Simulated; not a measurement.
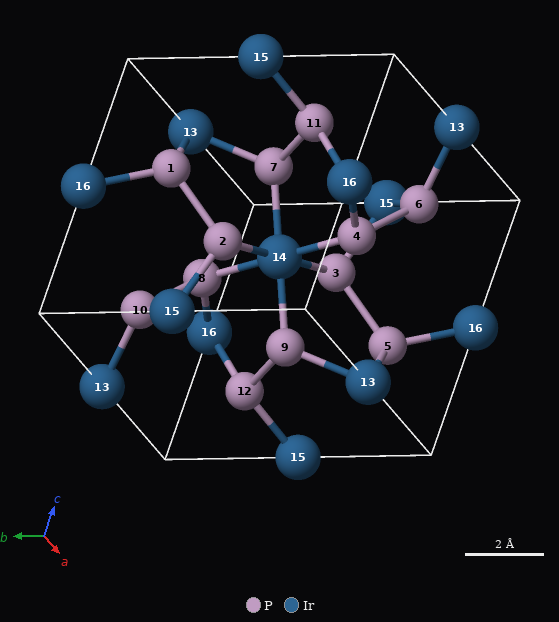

The structure as given in the input (ball-and-stick view of the cell of the calculation, seen at an oblique angle; atoms are numbered from 1 in the order of the input). Near neighbours in the crystal (not all of them lie inside the picture): P has 2 Ir at 2.36 Å and 2 P at 2.23 to 2.34 Å; Ir has 6 P at 2.36 Å.

# Field-gradient calculation, with input and output: IrP₃ (part 1 of 2)

- system: IrP₃ (16 atoms in the cell)
- method: DFT, PBE, dispersion d3bjatm, plane waves, PAW, no spin polarisation

The structure derives from a Materials Project entry. Figures and captions count atoms from 1; the log counts them from 0 in places.

### What the program printed
```
Ir: output.efg is read without spin–orbit coupling, which moves field gradients at and beside such atoms by some per cent and up to a factor of two; PAW files take it under magnetization.noncollinear and magnetization.spin_orbit
Engine: dft, x86_64-unknown-linux-gnu
Pseudopotentials: kind: paw
Pseudopotential: P, paw, valence charge 5, recommended cutoff 420 eV (normal), P.paw
Pseudopotential: Ir, paw, valence charge 17, recommended cutoff 420 eV (normal), Ir.paw
Functional definition: PBE
  parameter kappa = 0.804
  parameter beta = 0.06672455060314922
  exchange = pbe_x(kappa = kappa, mu = beta*pi^2/3)
  correlation = pbe_c(beta = beta)
Crystal: 16 atoms, lattice volume = 260.216 Å³
Basis set: ecut = 420 eV, 5089 PW (Γ), exchange–correlation on 96×96×96 points (8 copies of the dense FFT grid, shifted against one another)
Bands: 80, of which v1, the nominal top of the filled ones, is band 64 counted from 1 (63 counted from 0)
Symmetry: 24 space group operations
Space group: Im-3 (ITA 204), of the structure as read, at distance tolerance 6.4e-5 Å
k-points: 18 of 216
Non-local potential: P, projectors of the file, l = 0: 2, l = 1: 2, l = 2: 2
Non-local potential: Ir, projectors of the file, l = 0: 3, l = 1: 2, l = 2: 2, l = 3: 1
PAW form: soft (Blöchl's): semilocal exchange-correlation on the pseudo side does not see the compensation charge
PAW one-centre angular grid: P, 110 points (default); XC on 64 Gauss nodes
PAW one-centre angular grid: Ir, 590 points (default); XC on 64 Gauss nodes
Initial density: superposition of atomic densities (neutral atoms: chi_scale 0, normalization atom), corrected by the library's trained network
Initial wavefunctions: pseudopotential atomic-orbital guess
Functional: x = pbe(κ = 0.804, μ = 0.2195149727645171), c = pbe(β = 0.06672455060314922)
SCF iter   1: F=—  HF=-56827.366397 eV  |F-HF|=—  |Δ(HF+E_count)|=         —  Δρ=2.90e-3  dr2=2.70e-2  ethr=1.77e-3  ⟨swp⟩=9.3  Hψ=6957  notcnv=0  defer=11
preconditioner: auto → Resta (q_TF=auto, 2.424 Å⁻¹)  ε∞=7.8  [insulator: Δε(μ)=0.602 eV  Ē_g=8.629 eV  σ=0.050 eV  W_gap=0.71  n_scr=54 (ndim 8)  ℏωp=22.6 eV  f_vac=0.032  D(μ)=0.17/eV (n_scr^D=0)  ε∞_Penn≈7.8]
SCF iter   2: F=—  HF=-56827.362582 eV  |F-HF|=—  |Δ(HF+E_count)|=   3.81e-3  Δρ=1.40e-3  dr2=4.70e-3  ethr=2.11e-5  ⟨swp⟩=2.1  Hψ=2569  notcnv=0  defer=50  κ⁻¹=1.0e0(r=1)
SCF iter   3: F=—  HF=-56827.362160 eV  |F-HF|=—  |Δ(HF+E_count)|=   4.23e-4  Δρ=6.86e-4  dr2=1.17e-3  ethr=3.67e-6  ⟨swp⟩=2.4  Hψ=2050  notcnv=0  defer=50  κ⁻¹=3.3e-2(r=2)
SCF iter   4: F=—  HF=-56827.362275 eV  |F-HF|=—  |Δ(HF+E_count)|=   1.16e-4  Δρ=1.39e-4  dr2=5.17e-5  ethr=9.12e-7  ⟨swp⟩=2.0  Hψ=2225  notcnv=0  defer=50  κ⁻¹=2.2e-4(r=3)
SCF iter   5: F=—  HF=-56827.362086 eV  |F-HF|=—  |Δ(HF+E_count)|=   1.89e-4  Δρ=6.25e-5  dr2=1.34e-5  ethr=4.04e-8  ⟨swp⟩=2.0  Hψ=2177  notcnv=0  defer=50  κ⁻¹=3.2e-5(r=4)
SCF iter   6: F=—  HF=-56827.362089 eV  |F-HF|=—  |Δ(HF+E_count)|=   2.78e-6  Δρ=2.52e-5  dr2=3.98e-6  ethr=1.04e-8  ⟨swp⟩=2.0  Hψ=2123  notcnv=0  defer=50  κ⁻¹=1.2e-5(r=5)
SCF iter   7: F=—  HF=-56827.362089 eV  |F-HF|=—  |Δ(HF+E_count)|=   1.31e-7  Δρ=8.51e-6  dr2=3.71e-7  ethr=3.11e-9  ⟨swp⟩=2.0  Hψ=2081  notcnv=0  defer=50  κ⁻¹=8.7e-7(r=6)
SCF iter   8: F=-56827.362089 eV  HF=-56827.362089 eV  |F-HF|=2.30e-7  |Δ(HF+E_count)|=   3.84e-7  Δρ=4.34e-6  dr2=7.31e-8  ethr=7.81e-11  ⟨swp⟩=17.7  Hψ=10994  notcnv=0
SCF 1 converged in 8 iterations: F = -56827.362089 eV  dr2 = 7.31e-8
  greatest PAW one-centre occupation: 1.000 electrons in one spin orbital (limit 2), on the Ir atom at site 15 (counted from 0), in its partial waves of l = 0
```

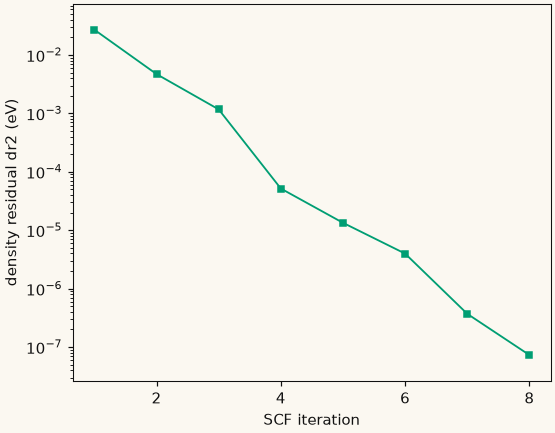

Convergence of the self-consistent field: density residual dr2 against the SCF iteration. The residual falls at every step.

```
SCF converged after 8 iterations
Stability not checked: this state was not tested for a lower state beside it, because the mixer in use, unlike msr1, does not test its closes by its own steps (another_mixer; see scf.mixing.algorithm and scf.lower_state_search)
Free energy (F): -56827.362089 eV
Harris-Foulkes:  -56827.362089 eV  (|F-HF|=2.30e-7)
Internal energy: -56827.360028 eV  (E = F + TS)
E sigma→0 (E₀):  -56827.361058 eV
Entropy (-TS):   -0.002061 eV (-0.129 meV/atom)
Fermi energy:    13.084714 eV
--- Per-component energies (eV) ---
  E_band       = -900.316626
  E_kinetic    = 3357.566153
  E_local      = -9465.247187  (includes V_loc(G=0)·N_el)
  E_nonlocal   = 685.812645
  E_hartree    = 3742.999420
  E_xc         = -1822.856275
  E_vxc        = -1947.470121  (∫ρ·V_xc dr)
  E_paw        = -43724.523806  (= ΣΔE_a)
  E_vpaw       = -1016.970020  (= ΣTr[D̂ρ^β])
  E_aug_tail   = 0.000295  (compensation charges beyond the density's cutoff)
  E_ewald      = -9593.948922
  E_disp       = -7.162351  (pairwise vdW)
  E_smearing   = -0.002061  (= −TS)
  E_closure    = 0.000000  (closes the sum)
  Σ components = -56827.362089   (vs F -56827.362089, Δ=0.00e0)
--- Forces (eV/Å), atoms counted from 1 ---
  atom   1  P     -0.00082731     0.00000000     0.15331104
  atom   2  P      0.00082731    -0.00000000     0.15331104
  atom   3  P     -0.00082731     0.00000000    -0.15331104
  atom   4  P      0.15331104     0.00082731    -0.00000000
  atom   5  P      0.00082731     0.00000000    -0.15331104
  atom   6  P      0.15331104    -0.00082731    -0.00000000
  atom   7  P      0.00000000    -0.15331104    -0.00082731
  atom   8  P     -0.15331104    -0.00082731    -0.00000000
  atom   9  P     -0.00000000     0.15331104     0.00082731
  atom  10  P     -0.15331104     0.00082731     0.00000000
  atom  11  P      0.00000000    -0.15331104     0.00082731
  atom  12  P     -0.00000000     0.15331104    -0.00082731
  atom  13  Ir     0.00000000    -0.00000000    -0.00000000
  atom  14  Ir     0.00000000    -0.00000000    -0.00000000
  atom  15  Ir     0.00000000    -0.00000000    -0.00000000
  atom  16  Ir     0.00000000    -0.00000000     0.00000000
  max |Σ_I F_I| component: 5.55e-17 eV/Å
--- Stress (GPa, compression-positive) ---
       -1.771125      -0.000000       0.000000
       -0.000000      -1.771125       0.000000
       -0.000000       0.000000      -1.771125
  P = ⅓ Tr σ = -1.7711 GPa (-17.711 kbar)
--- PAW observables at the nuclei: V_zz in 10²¹ V/m², potentials from the cell's mean, atoms counted from 1 ---
  atom   1  P  V_zz =    -5.853264   η = 0.6732   by run symmetry: allowed
            electrostatic potential = -1499.074387 V   contact ρ = none
  atom   2  P  V_zz =    -5.853264   η = 0.6732   by run symmetry: allowed
            electrostatic potential = -1499.074387 V   contact ρ = none
  atom   3  P  V_zz =    -5.853264   η = 0.6732   by run symmetry: allowed
            electrostatic potential = -1499.074387 V   contact ρ = none
  atom   4  P  V_zz =    -5.853264   η = 0.6732   by run symmetry: allowed
            electrostatic potential = -1499.074387 V   contact ρ = none
  atom   5  P  V_zz =    -5.853264   η = 0.6732   by run symmetry: allowed
            electrostatic potential = -1499.074387 V   contact ρ = none
  atom   6  P  V_zz =    -5.853264   η = 0.6732   by run symmetry: allowed
            electrostatic potential = -1499.074387 V   contact ρ = none
  atom   7  P  V_zz =    -5.853264   η = 0.6732   by run symmetry: allowed
            electrostatic potential = -1499.074387 V   contact ρ = none
  atom   8  P  V_zz =    -5.853264   η = 0.6732   by run symmetry: allowed
            electrostatic potential = -1499.074387 V   contact ρ = none
  atom   9  P  V_zz =    -5.853264   η = 0.6732   by run symmetry: allowed
            electrostatic potential = -1499.074387 V   contact ρ = none
  atom  10  P  V_zz =    -5.853264   η = 0.6732   by run symmetry: allowed
            electrostatic potential = -1499.074387 V   contact ρ = none
  atom  11  P  V_zz =    -5.853264   η = 0.6732   by run symmetry: allowed
            electrostatic potential = -1499.074387 V   contact ρ = none
  atom  12  P  V_zz =    -5.853264   η = 0.6732   by run symmetry: allowed
            electrostatic potential = -1499.074387 V   contact ρ = none
  atom  13  Ir V_zz =    -3.061896   η = 0.0000   by run symmetry: allowed   C_q = -55.6013 MHz
            electrostatic potential = -15781.270417 V   contact ρ = none
  atom  14  Ir V_zz =    -3.061896   η = 0.0000   by run symmetry: allowed   C_q = -55.6013 MHz
            electrostatic potential = -15781.270417 V   contact ρ = none
  atom  15  Ir V_zz =    -3.061896   η = 0.0000   by run symmetry: allowed   C_q = -55.6013 MHz
            electrostatic potential = -15781.270417 V   contact ρ = none
  atom  16  Ir V_zz =    -3.061896   η = 0.0000   by run symmetry: allowed   C_q = -55.6013 MHz
            electrostatic potential = -15781.270417 V   contact ρ = none
--- Band table (eV; the first three rows and the last of 18) ---
  k-point 0: bands = ["-80.1787", "-80.1787", "-80.1787", "-80.1787", "-37.1650", "-37.1650", "-37.1650", "-37.1624", "-37.1624", "-37.1624", "-37.1602", "-37.1602", "-36.9665", "-36.9665", "-36.9665", "-36.9632", "-2.8911", "-1.1423", "-1.1423", "1.1595", "1.1595", "1.1595", "1.5035", "1.5035", "1.5035", "2.3465", "2.3465", "2.3465", "5.1380", "5.1380", "5.3444", "6.1200", "6.1200", "6.1200", "6.3033", "6.7422", "6.7422", "6.7422", "7.4940", "7.4940", "7.7189", "7.7189", "7.7189", "8.8650", "8.8650", "8.8650", "9.3073", "9.3073", "9.3073", "9.3307", "9.3307", "9.3307", "9.7629", "9.7629", "9.7629", "9.9866", "9.9866", "9.9866", "10.5666", "10.5666", "11.1676", "11.5015", "11.5015", "13.1377", "13.5617", "13.5617", "13.6272", "13.6272", "13.6272", "14.3220", "14.3220", "14.3220", "15.5739", "15.5739", "15.5739", "16.2195", "16.2195", "16.2195", "17.0551", "17.4822"]
  k-point 1: bands = ["-80.1787", "-80.1787", "-80.1787", "-80.1787", "-37.1649", "-37.1649", "-37.1647", "-37.1625", "-37.1625", "-37.1622", "-37.1606", "-37.1604", "-36.9665", "-36.9665", "-36.9662", "-36.9634", "-2.7875", "-1.2229", "-1.1487", "0.8604", "0.9926", "1.1600", "1.2148", "1.3605", "1.5277", "2.6114", "2.7460", "2.8025", "5.1953", "5.2254", "5.4909", "5.9470", "6.1264", "6.1497", "6.1542", "6.6770", "6.6883", "6.7556", "7.0315", "7.3469", "7.9825", "8.1708", "8.4259", "8.4813", "8.5323", "8.7763", "8.8636", "8.9656", "9.3316", "9.3411", "9.4708", "9.5364", "9.7548", "9.7693", "9.9759", "10.0148", "10.2548", "10.3383", "10.4552", "10.5568", "10.9849", "11.0268", "11.1490", "12.5323", "13.3310", "13.5643", "13.7668", "13.7898", "14.0363", "14.5501", "14.7944", "14.8572", "15.2686", "15.5526", "15.7069", "15.8741", "15.9783", "16.4627", "16.8927", "17.1503"]
```

The run behind this (16 atoms in its input) took 34 s (wall time) on one thread of Intel Xeon Platinum 8488C (Sapphire Rapids), with a peak memory of 0.67 GiB. The command was `dft run input.yaml --threads 1 --pin off --max-ram 3072MiB --backend cpu --events-out ev --progress --plain --runs-dir out`. The host was shared, so the time is rough. The program was a development build.
